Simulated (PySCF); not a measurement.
**Polarizability calculation, with input and output: BHS**

BHS (hydrogen boron sulfide), SMILES B=S, computed with SVWN5/6-31G*, RKS (PySCF 2.14.0).

The geometry comes from this level: GFN2-xTB.

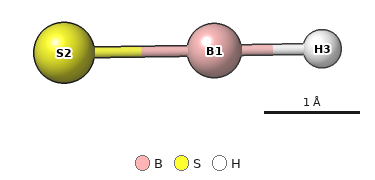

Figure 1. The input geometry (ball-and-stick view, seen at a tilt; atoms are numbered from 1 in the order of the input). Bond lengths as drawn: B–H 1.14 Å and B–S 1.59 Å.

**Key numbers**

- outcome: converged
- total energy: −421.961585 hartree
- basis functions: 34
- HOMO: −7.44 eV
- LUMO: −2.01 eV
- dipole moment: 1.34 D
- hardware: 1 thread of Arm Neoverse V1, 24 GiB of memory available, shared host
- wall time: 29 s
- peak memory: 0.15 GiB

**Input file (input.py)**
```python
# hydrogen boron sulfide
import numpy
from pyscf import gto, dft
from pyscf.prop.polarizability import rks

system = gto.M(
    atom='''
B     -0.077535    -0.030425     0.269362
S      0.747047     0.276864    -2.607180
H     -0.669530    -0.246439     2.337799
''',
    unit='bohr',
    verbose=4,
    max_memory=1860,
    basis='6-31g*',
    spin=0,
)

mf = dft.RKS(system, xc='svwn')
mf.conv_tol = 1e-10
mf.grids.level = 4
mf.kernel()
if not mf.converged:
    mf = mf.newton().run(mf.mo_coeff, mf.mo_occ)

e_tot = mf.e_tot
print('E = %.10f Eh' % e_tot)
pol = rks.Polarizability(mf)
alpha = pol.polarizability()
print('isotropic polarizability %.4f bohr^3' % (numpy.trace(alpha) / 3))
alpha_w = pol.polarizability_with_freq(freq=0.0774)
```

Command:
```bash
OMP_NUM_THREADS=1 python input.py
```

**Log**
```
PySCF version 2.14.0

[INPUT] num. atoms = 3
[INPUT] num. electrons = 22
[INPUT] charge = 0
[INPUT] spin (= nelec alpha-beta = 2S) = 0
[INPUT] symmetry False subgroup None
[INPUT] Mole.unit = bohr
[INPUT] Symbol           X                Y                Z      unit          X                Y                Z       unit  Magmom
[INPUT]  1 B     -0.041029755049  -0.016100216642   0.142540231888 AA   -0.077535000000  -0.030425000000   0.269362000000 Bohr   0.0
[INPUT]  2 S      0.395320247886   0.146510119324  -1.379660240766 AA    0.747047000000   0.276864000000  -2.607180000000 Bohr   0.0
[INPUT]  3 H     -0.354300018027  -0.130409902682   1.237109954512 AA   -0.669530000000  -0.246439000000   2.337799000000 Bohr   0.0

nuclear repulsion = 32.0014506942498
number of shells = 16
number of NR pGTOs = 82
number of NR cGTOs = 34
basis = 6-31g*
ecp = {}

******** <class 'pyscf.dft.rks.RKS'> ********
method = RKS
initial guess = minao
damping factor = 0
level_shift factor = 0
DIIS = <class 'pyscf.scf.diis.CDIIS'>
diis_start_cycle = 1
diis_space = 8
diis_damp = 0
SCF conv_tol = 1e-10
SCF conv_tol_grad = None
SCF max_cycles = 50
direct_scf = True
direct_scf_tol = 1e-13
XC library pyscf.dft.libxc version 7.0.0
    S. Lehtola, C. Steigemann, M. J.T. Oliveira, and M. A.L. Marques.,  SoftwareX 7, 1–5 (2018)
XC functionals = svwn
    P. A. M. Dirac.,  Math. Proc. Cambridge Philos. Soc. 26, 376 (1930)
    F. Bloch.,  Z. Phys. 57, 545 (1929)
    S. H. Vosko, L. Wilk, and M. Nusair.,  Can. J. Phys. 58, 1200 (1980)
radial grids:
    Treutler-Ahlrichs [JCP 102, 346 (1995); DOI:10.1063/1.469408] (M4) radial grids

becke partition: Becke, JCP 88, 2547 (1988); DOI:10.1063/1.454033
pruning grids: <function nwchem_prune>
grids dens level: 4
symmetrized grids: False
atomic radii adjust function: <function treutler_atomic_radii_adjust>
small_rho_cutoff = 0
Set gradient conv threshold to 1e-05
Initial guess from minao.
tot grids = 72504
init E= -422.043389348148
  HOMO = -0.328542870240292  LUMO = -0.108462467892468  gap/eV = 5.98869
cycle= 1 E= -421.943712746538  delta_E= 0.0997  |g|= 0.22  |ddm|= 1.87
  HOMO = -0.227777082180436  LUMO = -0.0494267410837199  gap/eV = 4.85316
cycle= 2 E= -421.930018427124  delta_E= 0.0137  |g|=  0.3  |ddm|= 0.653
  HOMO = -0.270727507331733  LUMO = -0.0638742669716737  gap/eV = 5.62876
cycle= 3 E= -421.950686741854  delta_E= -0.0207  |g|= 0.171  |ddm|= 0.476
  HOMO = -0.27340770945789  LUMO = -0.0745225209029667  gap/eV = 5.41194
cycle= 4 E= -421.961398341177  delta_E= -0.0107  |g|= 0.0228  |ddm|= 0.225
  HOMO = -0.273428341206212  LUMO = -0.0740454410147465  gap/eV = 5.42549
cycle= 5 E= -421.961581503397  delta_E= -0.000183  |g|= 0.00292  |ddm|= 0.0261
  HOMO = -0.273533015722909  LUMO = -0.0739910080684461  gap/eV = 5.42981
cycle= 6 E= -421.961584917101  delta_E= -3.41e-06  |g|= 0.000249  |ddm|= 0.00347
  HOMO = -0.273538341084062  LUMO = -0.0739864244702021  gap/eV = 5.43008
cycle= 7 E= -421.961584936844  delta_E= -1.97e-08  |g|= 3.27e-05  |ddm|= 0.000223
  HOMO = -0.273541529905249  LUMO = -0.0739894729665021  gap/eV = 5.43009
cycle= 8 E= -421.961584937236  delta_E= -3.92e-10  |g|= 5.82e-06  |ddm|= 5.55e-05
  HOMO = -0.273541257285629  LUMO = -0.0739888341103644  gap/eV = 5.43010
cycle= 9 E= -421.961584937251  delta_E= -1.44e-11  |g|= 4.13e-07  |ddm|= 7.19e-06
  HOMO = -0.273541228346464  LUMO = -0.0739888719207171  gap/eV = 5.43010
Extra cycle  E= -421.96158493725  delta_E= 1.02e-12  |g|= 1.07e-06  |ddm|= 1.71e-06
converged SCF energy = -421.96158493725
E = -421.9615849372 Eh
Isotropic polarizability 24.2581736001
Polarizability anisotropy 22.2503181713
isotropic polarizability 24.2582 bohr^3
```

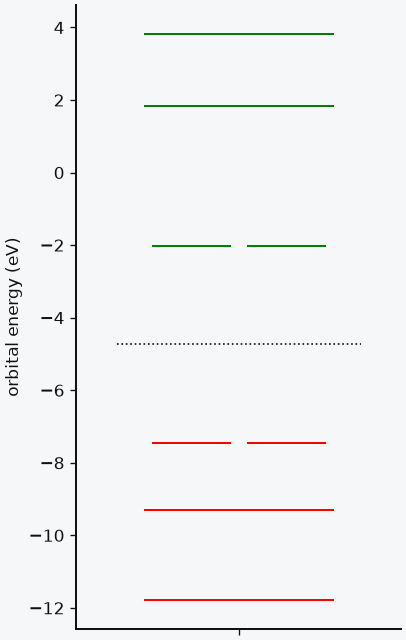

Figure 2. Orbital energies near the frontier; the dotted line parts filled from empty levels, and levels within 0.02 eV of each other stand side by side. Highest filled −7.44 eV, lowest empty −2.01 eV, 5.43 eV apart.
